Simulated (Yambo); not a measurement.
System: wurtzite CdS, space group P6_3mc, 4 atoms in the cell; a = 4.150 Å, c = 6.737 Å (hexagonal axes). Starting point: LDA, PseudoDojo 0.4.1 SR LDA standard, no spin polarisation, no spin-orbit coupling, 3×3×2 k mesh, 1388 eV cutoff, fixed occupations (Yambo 5.3.0). Many-body step: HF with cutoff of exchange and Vxc 102 Ry.

In LDA the smallest gap over these k points is 0.91 eV, with direct gaps of 0.91 eV at Γ, 3.00 eV at A and 5.30 eV at H.

What does HF give?

Answer. Over the k points that were corrected, the smallest gap goes from 0.91 eV in LDA (direct at Γ) to 8.37 eV in HF (direct at Γ), a change of +7.46 eV (+822 %). Counted from the valence top, the lowest empty level moves by +7.46 eV at Γ, +7.67 eV at A and +8.01 eV at H; over the 6 points that were corrected the shifts run from +7.31 to +8.01 eV: a spread of 0.70 eV on a mean of 7.64 eV, so one scissor shift doesn't describe this level. Only two empty levels a point were corrected, so a higher one could drop under them. The top filled level also moves against the valence top, by −0.18 eV at (0.00, 0.33, −0.50). Down to 1.6 eV under the top, the filled levels drop by about 0.10 eV more for each eV of depth, so the valence band is stretched by about 10 %.

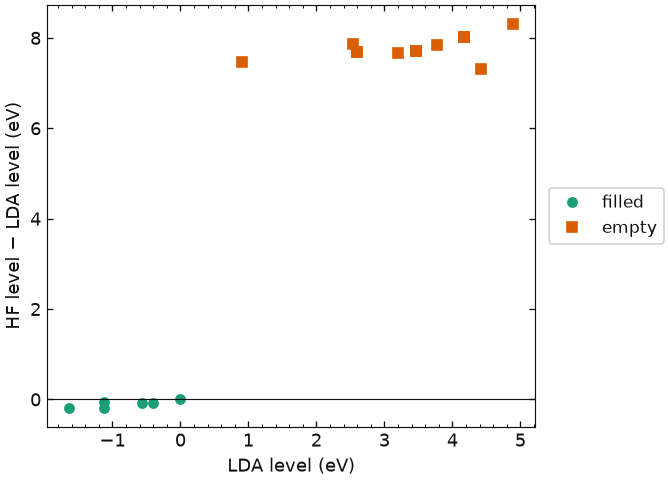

Change of each level from LDA to HF against its LDA energy, both sets counted from their own valence top.

```
k point  LDA direct gap (eV)  HF direct gap (eV)
      Γ                 0.91                8.37
      A                 3.00               10.76
      H                 5.30               13.37
```

Hartree-Fock has no screening and overstates gaps by far. The k mesh is coarse (spacing up to 0.58 Å⁻¹), so the values aren't converged. An odd mesh through Γ misses points on the zone boundary, where band edges often lie.

Cost: the Yambo run behind this (4 atoms in its input) needed 13 s of wall time on one thread of Intel Xeon at 2.5 GHz (Skylake/Cascade Lake). The host was shared, so the time is rough. The ground-state run before it isn't counted.
